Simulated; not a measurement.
# Direct or indirect: SiSe2 sheet (P-3m1)

```
CELL_PARAMETERS angstrom
3.50973 0.00000 0.00000
-1.75486 3.03951 0.00000
0.00000 0.00000 17.87000
ATOMIC_POSITIONS crystal
Se 0.33333 0.66667 0.41967
Se 0.66667 0.33333 0.58033
Si 0.00000 0.00000 0.50000
```

Method: PBE, independent particles, without spin-orbit coupling, line width 0.15 eV (Gaussian). The band structure gives a fundamental gap of 0.48 eV. The spectrum of vertical transitions near the edge:

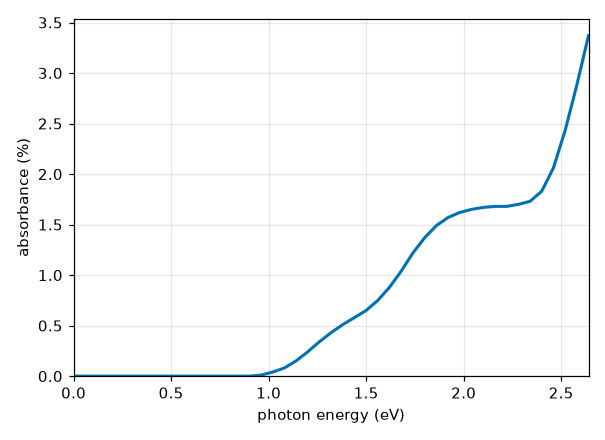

(1) Is the gap direct or indirect, and about where do vertical transitions set in?

Results:

(1) Indirect, by the band path, whose least direct gap is 1.09 eV. The curves fit this: they stay near zero above 0.48 eV and rise only from about 1.1 eV, though a forbidden direct transition would look alike. Lines are broadened by 0.15 eV, which spreads the edge, and phonons, which would give weak absorption from the fundamental gap up, are left out.

Note: cells built here by substitution need not match a known phase.

What the underlying runs cost (PBE, SiSe2, 3 atoms, k-mesh 7×7×1, cutoff 420 eV), all on 4 threads of Arm Neoverse V2, shared host:

| run | dense mesh | wall time |
| --- | --- | --- |
| cell relaxation | – | 5.2 s |
| SCF and bands | – | 1.5 s |
| SCF and optical response | 18×18×1 | 18 s |

[Logs are printed without paths, hosts, clocks, repeated set-up lines and the standing remarks that a program may print on its own settings, such as how far it seeks lower states.]
